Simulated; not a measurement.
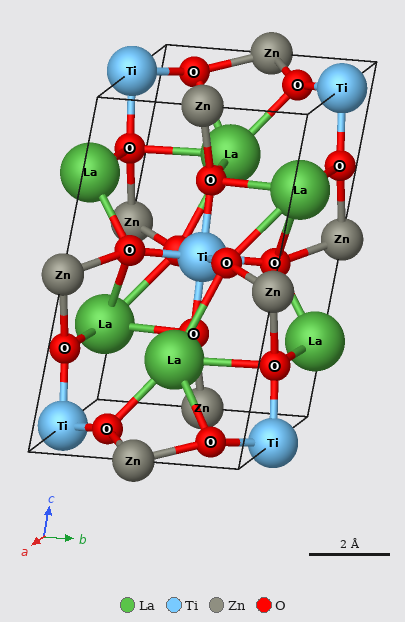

The structure (ball-and-stick view of the cell of the calculation, set on other vectors, seen slightly off an axis). An atom can appear more than once, as a periodic image.

**Run report: La₂TiZnO₆, single-point calculation**

La₂TiZnO₆ (P2₁/c, 20 atoms in the cell), computed with DFT LDA, scalar-relativistic, plane waves, PAW, no spin polarisation.

The structure derives from an entry of the Crystallography Open Database. Figures and captions count atoms from 1; the log counts them from 0 in places.

**Input**
```yaml
crystal:
  lattice:
    - [5.5809, 0.0, 0.0]
    - [0.0, 5.5964, 0.0]
    - [-5.576215013, 0.0, 7.8949986099]
  atoms:
    - { symbol: La, position: [0.2567, 0.03308, 0.25] }
    - { symbol: La, position: [0.7433, 0.53308, 0.25] }
    - { symbol: La, position: [0.7433, 0.96692, 0.75] }
    - { symbol: La, position: [0.2567, 0.46692, 0.75] }
    - { symbol: Ti, position: [0.5, 0.0, 0.0] }
    - { symbol: Ti, position: [0.5, 0.5, 0.5] }
    - { symbol: Zn, position: [0.0, 0.5, 0.0] }
    - { symbol: Zn, position: [0.0, 0.0, 0.5] }
    - { symbol: O, position: [0.7371, 0.2059, 0.9605] }
    - { symbol: O, position: [0.2629, 0.7059, 0.5395] }
    - { symbol: O, position: [0.2629, 0.7941, 0.0395] }
    - { symbol: O, position: [0.7371, 0.2941, 0.4605] }
    - { symbol: O, position: [0.6622, 0.7211, 0.9593] }
    - { symbol: O, position: [0.3378, 0.2211, 0.5407] }
    - { symbol: O, position: [0.3378, 0.2789, 0.0407] }
    - { symbol: O, position: [0.6622, 0.7789, 0.4593] }
    - { symbol: O, position: [0.8191, 0.9837, 0.2415] }
    - { symbol: O, position: [0.1809, 0.4837, 0.2585] }
    - { symbol: O, position: [0.1809, 0.0163, 0.7585] }
    - { symbol: O, position: [0.8191, 0.5163, 0.7415] }
basis:
  ecutwfc: 420
kpoints:
  mp_grid: { grid: [4, 4, 2] }
hamiltonian:
  xc: lda
scf:
  occupations: { method: gaussian, width: 0.1 }
output:
  forces: true
  stress: true
  eigenvalues: true
```

Machine: 8 threads of Arm Neoverse V1, 24 GiB of memory available, shared host.

Command:
```bash
dft run input.yaml --threads 8 --pin off --max-ram 22528MiB --backend cpu --events-out ev --progress --plain --runs-dir out
```

**What the program printed**
```
Engine: dft, aarch64-unknown-linux-gnu
Pseudopotentials: kind: paw
Pseudopotential: La, paw, valence charge 11, recommended cutoff 420 eV (normal), La.paw
Pseudopotential: Ti, paw, valence charge 12, recommended cutoff 420 eV (normal), Ti.paw
Pseudopotential: Zn, paw, valence charge 12, recommended cutoff 420 eV (normal), Zn.paw
Pseudopotential: O, paw, valence charge 6, recommended cutoff 420 eV (normal), O.paw
Functional definition: SPW92
  exchange = slater_x
  correlation = pw_c
Crystal: 20 atoms, lattice volume = 246.584 Å³
Basis set: ecut = 420 eV, 4863 PW (Γ)
Bands: 102, of which v1, the nominal top of the filled ones, is band 82 counted from 1 (81 counted from 0)
Symmetry: 4 space group operations
Space group: P21/c (ITA 14), of the structure as read, at distance tolerance 6.3e-5 Å
k-points: 18 of 32
Non-local potential: La, projectors of the file, l = 0: 3, l = 1: 2, l = 2: 2, l = 3: 3
Non-local potential: Ti, projectors of the file, l = 0: 3, l = 1: 2, l = 2: 3, l = 3: 1
Non-local potential: Zn, projectors of the file, l = 0: 2, l = 1: 2, l = 2: 3, l = 3: 1
Non-local potential: O, projectors of the file, l = 0: 2, l = 1: 2, l = 2: 1
PAW form: soft (Blöchl's): semilocal exchange-correlation on the pseudo side does not see the compensation charge
PAW frozen core: La, regenerated for the run's functional, and the local potential with it (the file was generated under x = pbe(κ = 0.804, μ = 0.2195149727645171), c = pbe(β = 0.06672455060314922))
PAW frozen core: Ti, regenerated for the run's functional, and the local potential with it (the file was generated under x = pbe(κ = 0.804, μ = 0.2195149727645171), c = pbe(β = 0.06672455060314922))
PAW frozen core: Zn, regenerated for the run's functional, and the local potential with it (the file was generated under x = pbe(κ = 0.804, μ = 0.2195149727645171), c = pbe(β = 0.06672455060314922))
PAW frozen core: O, regenerated for the run's functional, and the local potential with it (the file was generated under x = pbe(κ = 0.804, μ = 0.2195149727645171), c = pbe(β = 0.06672455060314922))
PAW one-centre angular grid: La, 590 points (default); XC on 64 Gauss nodes
PAW one-centre angular grid: Ti, 590 points (default); XC on 64 Gauss nodes
PAW one-centre angular grid: Zn, 590 points (default); XC on 64 Gauss nodes
PAW one-centre angular grid: O, 110 points (default); XC on 64 Gauss nodes
Initial density: superposition of atomic densities (neutral atoms: chi_scale 0, normalization atom), corrected by the library's trained network
Initial wavefunctions: pseudopotential atomic-orbital guess
Functional: x = slater, c = lda
SCF iter   1: F=—  HF=-42392.371712 eV  |F-HF|=—  |Δ(HF+E_count)|=         —  Δρ=1.78e-2  dr2=7.24e-1  ethr=1.77e-3  ⟨swp⟩=4.0  Hψ=6959  notcnv=0
preconditioner: auto → Resta (q_TF=auto, 2.549 Å⁻¹)  ε∞=7.6  [insulator: Δε(μ)=2.714 eV  Ē_g=10.872 eV  σ=0.100 eV  W_gap=1.00  n_scr=66 (ndim 8)  ℏωp=28.0 eV  f_vac=0.000  D(μ)=0.00/eV (n_scr^D=0)  ε∞_Penn≈7.6]
SCF iter   2: F=—  HF=-42392.208764 eV  |F-HF|=—  |Δ(HF+E_count)|=   1.63e-1  Δρ=3.93e-3  dr2=2.15e-2  ethr=4.42e-4  ⟨swp⟩=2.1  Hψ=3084  notcnv=0  defer=252
SCF iter   3: F=—  HF=-42392.204725 eV  |F-HF|=—  |Δ(HF+E_count)|=   4.04e-3  Δρ=2.01e-3  dr2=5.84e-3  ethr=1.31e-5  ⟨swp⟩=1.3  Hψ=1638  notcnv=0  defer=126
automatic band count: iteration 3 solves 95 bands in place of 102: the levels show a gap, and the empty bands left out lie too high to hold charge; the band table lists the bands solved (type scf.n_extra_bands for more)
SCF iter   4: F=—  HF=-42392.203290 eV  |F-HF|=—  |Δ(HF+E_count)|=   1.43e-3  Δρ=2.67e-4  dr2=1.88e-4  ethr=3.56e-6  ⟨swp⟩=2.2  Hψ=2818  notcnv=0  defer=126
SCF iter   5: F=—  HF=-42392.203265 eV  |F-HF|=—  |Δ(HF+E_count)|=   2.51e-5  Δρ=8.88e-5  dr2=1.92e-5  ethr=1.15e-7  ⟨swp⟩=2.0  Hψ=2986  notcnv=0  defer=126
SCF iter   6: F=—  HF=-42392.203254 eV  |F-HF|=—  |Δ(HF+E_count)|=   1.01e-5  Δρ=2.38e-5  dr2=1.33e-6  ethr=1.17e-8  ⟨swp⟩=2.0  Hψ=2551  notcnv=0  defer=126
SCF iter   7: F=—  HF=-42392.203254 eV  |F-HF|=—  |Δ(HF+E_count)|=   1.50e-7  Δρ=1.32e-5  dr2=4.29e-7  ethr=6.10e-11  ⟨swp⟩=16.9  Hψ=10041  notcnv=0
SCF iter   8: F=-42392.203254 eV  HF=-42392.203254 eV  |F-HF|=4.68e-8  |Δ(HF+E_count)|=   8.02e-8  Δρ=3.88e-6  dr2=4.44e-8  ethr=6.10e-11  ⟨swp⟩=3.3  Hψ=7080  notcnv=0
SCF 1 converged in 8 iterations: F = -42392.203254 eV  dr2 = 4.44e-8
  greatest PAW one-centre occupation: 0.999 electrons in one spin orbital (limit 2), on the Ti atom at site 5 (counted from 0), in its partial waves of l = 0
```

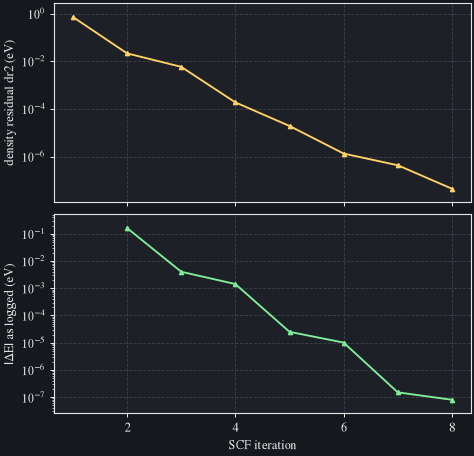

Convergence of the self-consistent field: density residual dr2 and size of the energy change against the SCF iteration. The residual falls at every step.

```
SCF converged after 8 iterations
Free energy (F): -42392.203254 eV
Harris-Foulkes:  -42392.203254 eV  (|F-HF|=4.68e-8)
Internal energy: -42392.203254 eV  (E = F + TS)
E sigma→0 (E₀):  -42392.203254 eV
Fermi energy:    12.111087 eV
--- Per-component energies (eV) ---
  E_band       = -88.441176
  E_kinetic    = 3668.757073
  E_local      = -9811.624689  (includes V_loc(G=0)·N_el)
  E_nonlocal   = 2257.897578
  E_hartree    = 3863.648447
  E_xc         = -1894.557973
  E_vxc        = -2067.975860  (∫ρ·V_xc dr)
  E_paw        = -28259.325125  (= ΣΔE_a)
  E_vpaw       = -1862.834193  (= ΣTr[D̂ρ^β])
  E_aug_tail   = 0.029194  (compensation charges beyond the density's cutoff)
  E_ewald      = -12223.247866
  E_core_change = 6.220106  (= ΣΔE_core)
  E_smearing   = -0.000000  (= −TS)
  E_closure    = 0.000000  (closes the sum)
  Σ components = -42392.203254   (vs F -42392.203254, Δ=0.00e0)
--- Forces (eV/Å), atoms counted from 1 ---
  atom   1  La     0.00157502     0.11358274    -0.03846322
  atom   2  La    -0.00157502     0.11358274     0.03846322
  atom   3  La    -0.00157502    -0.11358274     0.03846322
  atom   4  La     0.00157502    -0.11358274    -0.03846322
  atom   5  Ti     0.00000000    -0.00000000     0.00000000
  atom   6  Ti    -0.00000000     0.00000000     0.00000000
  atom   7  Zn     0.00000000     0.00000000     0.00000000
  atom   8  Zn     0.00000000    -0.00000000     0.00000000
  atom   9  O      0.05134551    -0.13739133    -0.20075486
  atom  10  O     -0.05134551    -0.13739133     0.20075486
  atom  11  O     -0.05134551     0.13739133     0.20075486
  atom  12  O      0.05134551     0.13739133    -0.20075486
  atom  13  O     -0.02732094    -0.10092164    -0.20555604
  atom  14  O      0.02732094    -0.10092164     0.20555604
  atom  15  O      0.02732094     0.10092164     0.20555604
  atom  16  O     -0.02732094     0.10092164    -0.20555604
  atom  17  O      0.13823246    -0.15274641    -0.04188313
  atom  18  O     -0.13823246    -0.15274641     0.04188313
  atom  19  O     -0.13823246     0.15274641     0.04188313
  atom  20  O      0.13823246     0.15274641    -0.04188313
  max |Σ_I F_I| component: 8.33e-17 eV/Å
--- Stress (GPa, compression-positive) ---
       -8.598813       0.000000       0.022524
        0.000000      -7.953924      -0.000000
        0.022524      -0.000000      -8.374648
  P = ⅓ Tr σ = -8.3091 GPa (-83.091 kbar)
--- Band table (eV; the first three rows and the last of 18) ---
  k-point 0: bands = ["-45.0246", "-45.0246", "-21.6848", "-21.6795", "-21.6590", "-21.6584", "-21.6441", "-21.6422", "-19.7821", "-19.7145", "-19.6665", "-19.6224", "-7.0729", "-6.4285", "-6.3804", "-6.2404", "-6.1951", "-6.1156", "-5.7107", "-5.6961", "-5.6355", "-5.6344", "-5.3578", "-5.3501", "-3.4546", "-3.4315", "-3.4211", "-3.3898", "-3.2113", "-3.0834", "-3.0582", "-2.9605", "-2.9010", "-2.5057", "-2.2502", "-2.2040", "5.1789", "5.2752", "5.3886", "5.5141", "5.5297", "5.5398", "5.6002", "6.0647", "6.0712", "6.0970", "6.1080", "6.1176", "7.1359", "7.1387", "7.1436", "7.1988", "7.5611", "7.5770", "7.5890", "7.6628", "7.9506", "8.0412", "8.1145", "8.1216", "8.1265", "8.2962", "8.4737", "8.7291", "8.7539", "8.7864", "8.8321", "8.9725", "9.0549", "9.1227", "9.4190", "9.4650", "9.5735", "9.5930", "9.6393", "9.6985", "9.7161", "9.8798", "9.9871", "10.0133", "10.0935", "10.1574", "13.5568", "13.8011", "13.8559", "13.9352", "13.9507", "14.1266", "14.7834", "14.8241", "14.8487", "14.8928", "14.8982", "14.9341", "14.9826"]
  k-point 1: bands = ["-45.0246", "-45.0246", "-21.6821", "-21.6821", "-21.6587", "-21.6587", "-21.6433", "-21.6433", "-19.7484", "-19.7484", "-19.6445", "-19.6445", "-6.7397", "-6.7397", "-6.3088", "-6.3088", "-6.1466", "-6.1466", "-5.7645", "-5.7645", "-5.5241", "-5.5241", "-5.5006", "-5.5006", "-3.4184", "-3.4184", "-3.3727", "-3.3727", "-3.1290", "-3.1290", "-2.8127", "-2.8127", "-2.6616", "-2.6616", "-2.4991", "-2.4991", "5.3207", "5.3207", "5.5451", "5.5451", "5.8501", "5.8501", "5.9066", "5.9066", "6.0773", "6.0773", "6.0868", "6.0868", "6.7829", "6.7829", "7.2754", "7.2754", "7.4430", "7.4430", "7.5126", "7.5126", "7.7744", "7.7744", "7.9009", "7.9009", "8.1909", "8.1909", "8.5910", "8.5910", "8.8348", "8.8348", "9.0268", "9.0268", "9.1259", "9.1259", "9.3720", "9.3720", "9.5418", "9.5418", "9.6562", "9.6562", "9.8825", "9.8825", "9.9840", "9.9840", "10.3471", "10.3471", "13.6991", "13.6991", "13.9249", "13.9249", "14.0311", "14.0311", "14.8591", "14.8591", "14.8748", "14.8748", "14.9042", "14.9042", "14.9629"]
  k-point 2: bands = ["-45.0246", "-45.0246", "-21.6844", "-21.6808", "-21.6590", "-21.6586", "-21.6445", "-21.6429", "-19.7618", "-19.7022", "-19.6799", "-19.6372", "-6.9178", "-6.5826", "-6.5194", "-6.2495", "-6.0567", "-6.0156", "-5.8945", "-5.7972", "-5.6932", "-5.5709", "-5.5664", "-5.4423", "-3.3288", "-3.3103", "-3.2884", "-3.1775", "-3.0952", "-3.0706", "-2.9453", "-2.9300", "-2.8116", "-2.5333", "-2.3631", "-2.2777", "5.3722", "5.3822", "5.5050", "5.6213", "5.6440", "5.6511", "5.7730", "6.0145", "6.0169", "6.0867", "6.0944", "6.0950", "6.8012", "6.9613", "7.0303", "7.1218", "7.2437", "7.3670", "7.4838", "7.5272", "7.7925", "7.8409", "7.8726", "8.0556", "8.1547", "8.5236", "8.5252", "8.6682", "8.7859", "8.7883", "8.8843", "8.9779", "9.0551", "9.0973", "9.1473", "9.2206", "9.3782", "9.6123", "9.6530", "9.7826", "9.8113", "9.9618", "9.9655", "10.0955", "10.1252", "10.2617", "13.6773", "13.8986", "13.9002", "13.9364", "13.9430", "14.0622", "14.7867", "14.8246", "14.8859", "14.9090", "14.9285", "14.9474", "14.9729"]
  k-point 17: bands = ["-45.0246", "-45.0246", "-21.6830", "-21.6830", "-21.6620", "-21.6620", "-21.6430", "-21.6430", "-19.7100", "-19.7100", "-19.6725", "-19.6725", "-7.1471", "-7.1471", "-6.3312", "-6.3312", "-6.1738", "-6.1738", "-5.9217", "-5.9217", "-5.4478", "-5.4478", "-5.3579", "-5.3579", "-3.2550", "-3.2550", "-3.2093", "-3.2093", "-3.1658", "-3.1658", "-2.5999", "-2.5999", "-2.4540", "-2.4540", "-2.1665", "-2.1665", "5.2628", "5.2628", "5.4091", "5.4091", "5.5089", "5.5089", "5.6155", "5.6155", "6.0722", "6.0722", "6.0964", "6.0964", "7.0731", "7.0731", "7.1367", "7.1367", "7.1677", "7.1677", "7.6089", "7.6089", "7.6564", "7.6564", "7.6902", "7.6902", "8.2132", "8.2132", "8.4189", "8.4189", "8.6279", "8.6279", "8.8271", "8.8271", "9.0019", "9.0019", "9.4020", "9.4020", "9.5825", "9.5825", "9.5891", "9.5891", "9.6970", "9.6970", "9.7233", "9.7233", "10.1614", "10.1614", "13.6589", "13.6589", "13.9115", "13.9115", "14.2241", "14.2241", "14.8808", "14.8808", "14.8889", "14.8889", "14.9140", "14.9140", "15.0374"]
```

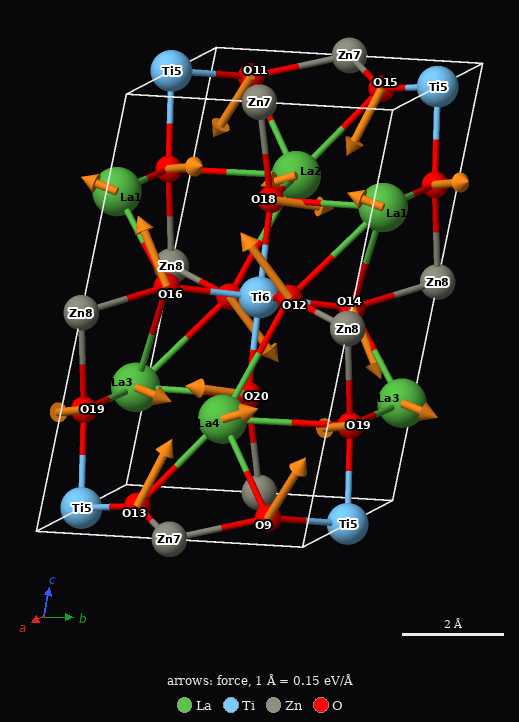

Forces on the atoms as orange arrows (ball-and-stick view of the cell of the calculation, set on other vectors, seen slightly off an axis; atoms are numbered from 1 in the order of the input). The largest act on O9, O10, O11, O12 (0.25 eV/Å); O13, O14, O15, O16 (0.23 eV/Å); O17, O18, O19, O20 (0.21 eV/Å); all 4 La atoms (0.12 eV/Å). The geometry is not a stationary point of this energy.

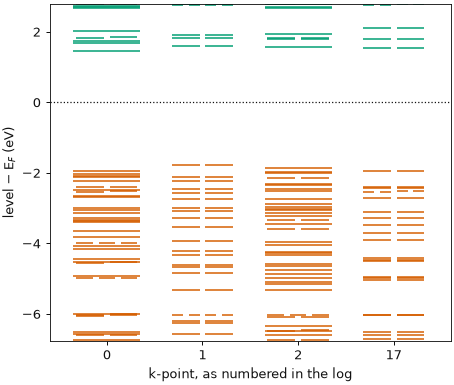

Kohn–Sham levels near the Fermi level (dotted) at the few k-points that the log prints; levels within 0.02 eV of each other stand side by side. Among these points the highest filled and lowest empty levels are 3.21 eV apart; the gap on the full mesh, 2.89 eV, has an edge at a point that isn't printed.

**Summary**

| quantity | value |
| --- | --- |
| outcome | converged |
| space group (tolerance 0.01 Å) | P2₁/c (14) |
| electrons treated | 164 |
| free energy | −42392.2033 eV |
| Fermi energy | 12.111 eV |
| gap on the k-point mesh | 2.89 eV |
| pressure | −8.31 GPa |
| largest force (length of the vector) | 0.249 eV/Å |
| wall time | 5.7 s (CPU time 39 s) |
| peak memory | 1.6 GiB |

**Notes**

The cell is under a tension of 8.3 GPa at this level, so it is not at its equilibrium volume.
